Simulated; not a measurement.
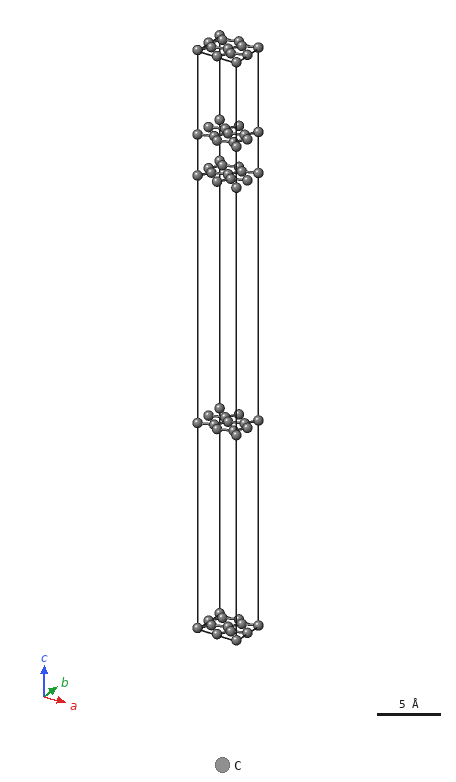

Figure 1. The structure as given in the input (ball-and-stick view of the 2 × 2 repeat of the cell, with the vacuum cut short, seen slightly off an axis). An atom can appear more than once, as a periodic image. Near neighbours in the periodic cell (some may lie outside the picture): C has 3 C at 1.42 Å.

C: single-point calculation

The run: single-point calculation of C (slab, 8 atoms in the cell). Method and program: DFT, LDA, dispersion d3bj, plane waves, PAW, no spin polarisation.

The structure derives from a Materials Project entry.

## Output
```
Warning: the engine holds no damping parameters fitted to this dispersion correction and functional, so the run takes those fitted to pbe (hamiltonian.dispersion, under Limitations)
Engine: dft, x86_64-unknown-linux-gnu
Pseudopotentials: kind: paw
Pseudopotential: C, paw, valence charge 4, recommended cutoff 420 eV (normal), C.paw
Functional definition: SPW92
  exchange = slater_x
  correlation = pw_c
Crystal: 8 atoms, lattice volume = 323.379 Å³
Basis set: ecut = 420 eV, 6091 PW (Γ)
Bands: 24, of which v1, the nominal top of the filled ones, is band 16 counted from 1 (15 counted from 0)
Symmetry: 6 space group operations
k-points: 10 of 64 (time reversal used)
Non-local potential: C, projectors of the file, l = 0: 2, l = 1: 2, l = 2: 1
PAW form: soft (Blöchl's): semilocal exchange-correlation on the pseudo side does not see the compensation charge
PAW frozen core: C, regenerated for the run's functional, and the local potential with it (the file was generated under x = pbe(κ = 0.804, μ = 0.2195149727645171), c = pbe(β = 0.06672455060314922))
PAW one-centre angular grid: C, 110 points (default); XC on 64 Gauss nodes
Initial density: superposition of atomic densities (neutral atoms: chi_scale 0, normalization atom), corrected by the library's trained network
Initial wavefunctions: pseudopotential atomic-orbital guess
Functional: x = slater, c = lda
SCF iter   1: F=—  HF=-1944.509629 eV  |F-HF|=—  |Δ(HF+E_count)|=         —  Δρ=3.21e-3  dr2=1.57e-2  ethr=1.77e-3  p=-0.000 e·Å  D=-1.77e-6 V/Å  ΔV_dip=0.00 eV  dr2_dipole=4.61e-9  V_vac-E_F(+/−)=4.69/4.69 eV  ⟨swp⟩=11.7  Hψ=1739  notcnv=0
efield: sawtooth ramp at fractional position 0.2853 (placed from the atoms, in the widest stretch of the axis that holds none; the zero of the levels goes with the place), width 0.0400; the density the first Hamiltonian is built on has a dipole p = -0.000 e·Å; the dipole correction subtracts the counter field D = -1.77e-6 V/Å, which shifts the + side's vacuum level by +0.00 eV against the − side's; the planar-averaged density in the ramp window peaks in size at 5.1e-6 e/Å³. `efield.ramp_position` is left out, and this cell has another vacuum in which the ramp fits: it would begin at 0.6747. With the ramp there the field meets the layers in another order: in general a different system, not this one with shifted levels. To fix the choice set `efield.ramp_position` to one of the two positions. That makes the deck a different calculation: no resume, pass or `ramp:` run of it reads a state saved before the change, this run's included, so run the changed deck from the start
preconditioner: auto → Resta (q_TF=auto, 1.856 Å⁻¹)  ε∞=1.6  [insulator: Δε(μ)=1.784 eV  Ē_g=14.715 eV  σ=0.100 eV  W_gap=1.00  n_scr=36 (ndim 8)  ℏωp=11.7 eV  f_vac=0.746  D(μ)=0.00/eV (n_scr^D=0)  ε∞_Penn≈1.6  vacuum switching on, ρ_ref=1.6e-2 e/Å³]
SCF iter   2: F=—  HF=-1944.509444 eV  |F-HF|=—  |Δ(HF+E_count)|=   1.85e-4  Δρ=1.55e-3  dr2=2.76e-3  ethr=4.92e-5  p=0.000 e·Å  D=4.64e-5 V/Å  ΔV_dip=-0.00 eV  dr2_dipole=1.59e-9  V_vac-E_F(+/−)=4.57/4.58 eV  ⟨swp⟩=2.5  Hψ=470  notcnv=0  defer=9
SCF iter   3: F=—  HF=-1944.510616 eV  |F-HF|=—  |Δ(HF+E_count)|=   1.17e-3  Δρ=3.39e-4  dr2=4.92e-4  ethr=8.62e-6  p=-0.000 e·Å  D=-9.88e-6 V/Å  ΔV_dip=0.00 eV  dr2_dipole=5.42e-11  V_vac-E_F(+/−)=4.57/4.57 eV  ⟨swp⟩=2.9  Hψ=364  notcnv=0  defer=9
SCF iter   4: F=—  HF=-1944.510801 eV  |F-HF|=—  |Δ(HF+E_count)|=   1.85e-4  Δρ=6.39e-5  dr2=1.01e-5  ethr=1.54e-6  p=-0.000 e·Å  D=-1.34e-5 V/Å  ΔV_dip=0.00 eV  dr2_dipole=1.33e-11  V_vac-E_F(+/−)=4.55/4.55 eV  ⟨swp⟩=2.2  Hψ=319  notcnv=0  defer=9
SCF iter   5: F=—  HF=-1944.510873 eV  |F-HF|=—  |Δ(HF+E_count)|=   7.22e-5  Δρ=2.64e-5  dr2=2.04e-6  ethr=3.14e-8  p=-0.000 e·Å  D=-1.04e-5 V/Å  ΔV_dip=0.00 eV  dr2_dipole=2.95e-10  V_vac-E_F(+/−)=4.54/4.54 eV  ⟨swp⟩=2.2  Hψ=402  notcnv=0  defer=20
SCF iter   6: F=—  HF=-1944.510873 eV  |F-HF|=—  |Δ(HF+E_count)|=   4.83e-7  Δρ=6.82e-6  dr2=1.12e-7  ethr=6.37e-9  p=-0.000 e·Å  D=-6.91e-6 V/Å  ΔV_dip=0.00 eV  dr2_dipole=6.41e-13  V_vac-E_F(+/−)=4.54/4.54 eV  ⟨swp⟩=2.0  Hψ=370  notcnv=0  defer=19
SCF iter   7: F=-1944.510873 eV  HF=-1944.510873 eV  |F-HF|=5.88e-9  |Δ(HF+E_count)|=   1.02e-8  Δρ=2.00e-6  dr2=9.11e-9  ethr=3.13e-10  p=-0.000 e·Å  D=-6.96e-6 V/Å  ΔV_dip=0.00 eV  dr2_dipole=3.36e-13  V_vac-E_F(+/−)=4.54/4.54 eV  ⟨swp⟩=28.9  Hψ=1741  notcnv=0
SCF 1 converged in 7 iterations: F = -1944.510873 eV  dr2 = 9.11e-9
  greatest PAW one-centre occupation: 0.665 electrons in one spin orbital (limit 2), on the C atom at site 4 (counted from 0), in its partial waves of l = 0
SCF converged after 7 iterations
Free energy (F): -1944.510873 eV
Harris-Foulkes:  -1944.510873 eV  (|F-HF|=5.88e-9)
Internal energy: -1944.510873 eV  (E = F + TS)
E sigma→0 (E₀):  -1944.510873 eV
Fermi energy:    -2.073281 eV
Dipole field:    D = -0.000008 V/Å  (p = -0.000014 e·Å, saw-weighted, corrected)
Work function:   Φ+ = 4.5434 eV   Φ− = 4.5430 eV
Levels:          The Fermi level and band energies are counted from a zero that moves with the ramp; work functions are not
--- Per-component energies (eV) ---
  E_band       = -356.828515
  E_kinetic    = 726.212117
  E_local      = -20180.803237  (includes V_loc(G=0)·N_el)
  E_nonlocal   = 226.995542
  E_hartree    = 9701.835870
  E_xc         = -379.369443
  E_vxc        = -471.609720  (∫ρ·V_xc dr)
  E_paw        = -735.070625  (= ΣΔE_a)
  E_vpaw       = -61.288818  (= ΣTr[D̂ρ^β])
  E_aug_tail   = 0.000073  (compensation charges beyond the density's cutoff)
  E_efield     = 0.000000  (sawtooth field / dipole correction)
  E_vefield    = -0.000824  (∫n·V_field dr)
  E_ewald      = 8696.014873
  E_disp       = -0.828702  (pairwise vdW)
  E_core_change = 0.502660  (= ΣΔE_core)
  E_smearing   = -0.000000  (= −TS)
  E_closure    = 0.000000  (closes the sum)
  Σ components = -1944.510873   (vs F -1944.510873, Δ=0.00e0)
--- Forces (eV/Å), atoms counted from 1 ---
  atom   1  C      0.00000000     0.00000000     0.00811037
  atom   2  C      0.00000000     0.00000000    -0.00936779
  atom   3  C      0.00000000     0.00000000     0.05776210
  atom   4  C     -0.00000000     0.00000000     0.06219477
  atom   5  C      0.00000000     0.00000000    -0.05775842
  atom   6  C      0.00000000     0.00000000    -0.06219159
  atom   7  C      0.00000000     0.00000000     0.00936971
  atom   8  C      0.00000000     0.00000000    -0.00810864
  max |Σ_I F_I| component: 1.05e-5 eV/Å
--- Band table (eV; the first three rows and the last of 10) ---
  k-point 0: bands = ["-21.4654", "-21.3860", "-21.3859", "-21.3220", "-10.2081", "-9.7263", "-9.7262", "-9.2601", "-5.1202", "-5.1202", "-5.1127", "-5.1127", "-5.1115", "-5.1115", "-5.1114", "-5.1114", "1.3305", "1.3343", "1.3964", "1.9185", "2.2094", "2.2709", "2.5557", "2.6340"]
  k-point 1: bands = ["-21.0974", "-21.0199", "-21.0197", "-20.9574", "-9.7605", "-9.2851", "-9.2849", "-8.8265", "-6.4796", "-6.4641", "-6.4639", "-6.4585", "-5.8280", "-5.8156", "-5.8154", "-5.8129", "1.8282", "1.8318", "1.8861", "2.4187", "2.7176", "2.7775", "3.0686", "3.1458"]
  k-point 2: bands = ["-20.0027", "-19.9304", "-19.9303", "-19.8726", "-9.4518", "-9.4238", "-9.4237", "-9.4064", "-8.4442", "-7.9914", "-7.9912", "-7.5594", "-7.1410", "-7.1257", "-7.1255", "-7.1200", "3.3188", "3.3218", "3.3502", "3.8950", "4.2192", "4.2689", "4.6048", "4.6684"]
  k-point 9: bands = ["-15.2214", "-15.1898", "-15.1897", "-15.1737", "-14.4186", "-14.4024", "-14.4022", "-14.3951", "-11.8368", "-11.8068", "-11.8066", "-11.7874", "-3.3076", "-3.0999", "-3.0997", "-2.9815", "-1.1650", "-1.1403", "-1.1401", "-1.1128", "8.4628", "8.5219", "8.6303", "8.6305"]
```

This output came from the following input.

## The input
```yaml
crystal:
  lattice:
    - [2.4652678656, 0.0, 0.0]
    - [-1.2326339328, 2.1349845987, 0.0]
    - [0.0, 0.0, 61.4401657709]
  atoms:
    - { symbol: C, position: [0.0, 0.0, 0.1383459809] }
    - { symbol: C, position: [0.6666666667, 0.3333333333, 0.1383539429] }
    - { symbol: C, position: [0.0, 0.0, 0.4722948453] }
    - { symbol: C, position: [0.3333333333, 0.6666666667, 0.4722868833] }
    - { symbol: C, position: [0.0, 0.0, 0.5277051547] }
    - { symbol: C, position: [0.6666666667, 0.3333333333, 0.5277131167] }
    - { symbol: C, position: [0.3333333333, 0.6666666667, 0.8616460571] }
    - { symbol: C, position: [0.0, 0.0, 0.8616540191] }
basis:
  ecutwfc: 420
kpoints:
  mp_grid: { grid: [8, 8, 1] }
hamiltonian:
  xc: lda
  dispersion: d3bj
scf:
  occupations: { method: gaussian, width: 0.1 }
output:
  forces: true
  eigenvalues: true
efield:
  axis: 3
  dipole_correction: true
  ramp_width: 0.04
```

Launch command:
```bash
dft run input.yaml --threads 2 --pin off --max-ram 5120MiB --backend cpu --events-out ev --progress --plain --runs-dir out
```

## Summary

| quantity | value |
| --- | --- |
| outcome | converged |
| electrons treated | 32 |
| free energy | −1944.5109 eV |
| Fermi energy | −2.073 eV |
| gap on the k-point mesh | 1.82 eV |
| largest force (length of the vector) | 0.062 eV/Å |
| hardware | 2 threads of Intel Xeon (Granite Rapids), 192 GiB of memory available, shared host |
| wall time | 2.4 s (CPU time 4.6 s) |
| peak memory | 0.47 GiB |

## Remarks

Settings chosen away from the usual ones: hamiltonian.xc set to lda (from pbe); kpoints.mp_grid.grid set to [8, 8, 1] (from [12, 12, 1]). These settings are looser than, or depart from, a standard set-up, so the numbers are not reference values for this system. Notes on the run: the dispersion correction has no parameters fitted for this combination and takes those fitted for PBE. So coarse a mesh can miss the band edges, so the true gap of this method can be much smaller, or zero.
